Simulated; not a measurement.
# Which axis? Three views of BiSBr

BiSBr (space group Pnma, No. 62), with a = 8.171 Å, b = 4.068 Å and c = 11.562 Å. The picture shows the structure after relaxing cell and atoms with PBE.

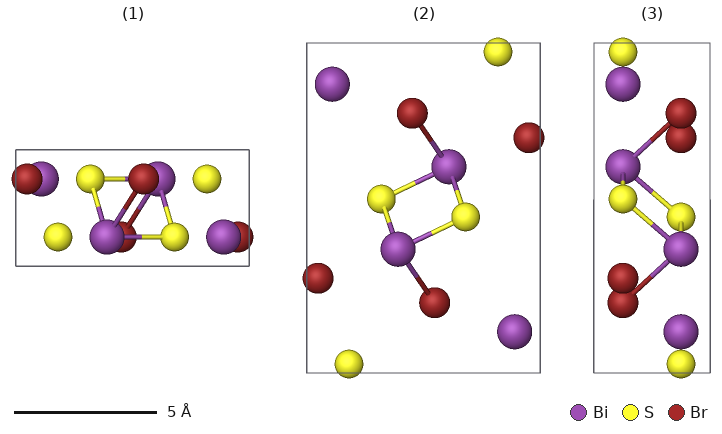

**Panel (1) looks down which axis?** Down c: its outline is spanned by a and b (8.17 by 4.07 Å), which the scale bar confirms.

**Panel (2) looks down which axis?** Down b: its outline is spanned by a and c (8.17 by 11.56 Å), which the scale bar confirms.

**Panel (3) looks down which axis?** Down a: its outline is spanned by b and c (4.07 by 11.56 Å), which the scale bar confirms.

Run time: 6.4 min on 1 thread of Arm Neoverse V1, shared host (cell relaxation, PBE, BiSBr, 12 atoms, k-mesh 3×7×3, cutoff 420 eV).
